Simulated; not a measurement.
# SrCl₂: electron bands

SrCl₂ in the cubic space group Fm3̄m, a = 6.800 Å. These bands were taken from a PBE calculation with spin–orbit coupling by the program (a plane-wave cutoff of 420 eV and 6 × 6 × 6 k-points). Dots are the computed points. Zero is the top of the valence band.

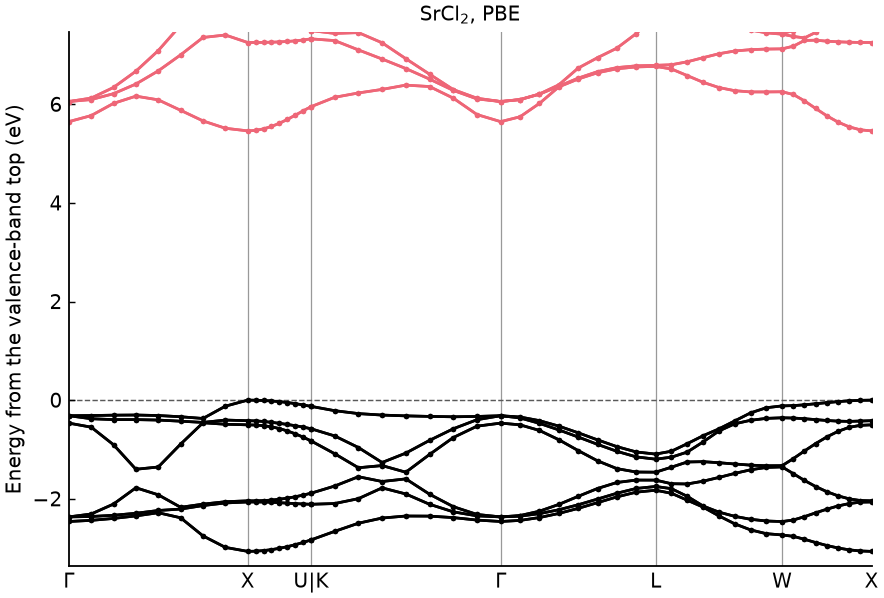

Both band edges lie at X on this path. The gap is 5.46 eV and direct on this path, to within 0.01 eV. The uppermost set of filled bands, six in number, spans 3.1 eV on these lines. PBE as a rule gives too small a gap, so the measured one is probably larger.

| point | highest filled (eV) | lowest empty (eV) | difference (eV) |
| --- | --- | --- | --- |
| Γ | −0.32 | 5.65 | 5.96 |
| X | 0.00 | 5.46 | 5.46 |
| U | −0.13 | 5.95 | 6.08 |
| K | −0.13 | 5.95 | 6.08 |
| L | −1.09 | 6.77 | 7.86 |
| W | −0.12 | 6.25 | 6.37 |

Wall times of the underlying runs (PBE, spin-orbit, SrCl2, 3 atoms, k-mesh 6×6×6, cutoff 420 eV), all on 2 threads of Arm Neoverse N1, shared host:

| run | dense mesh | wall time |
| --- | --- | --- |
| SCF | – | 8.1 s |
| SCF, dense-mesh levels and bands, from a saved state | 14×14×14 | 99 s |
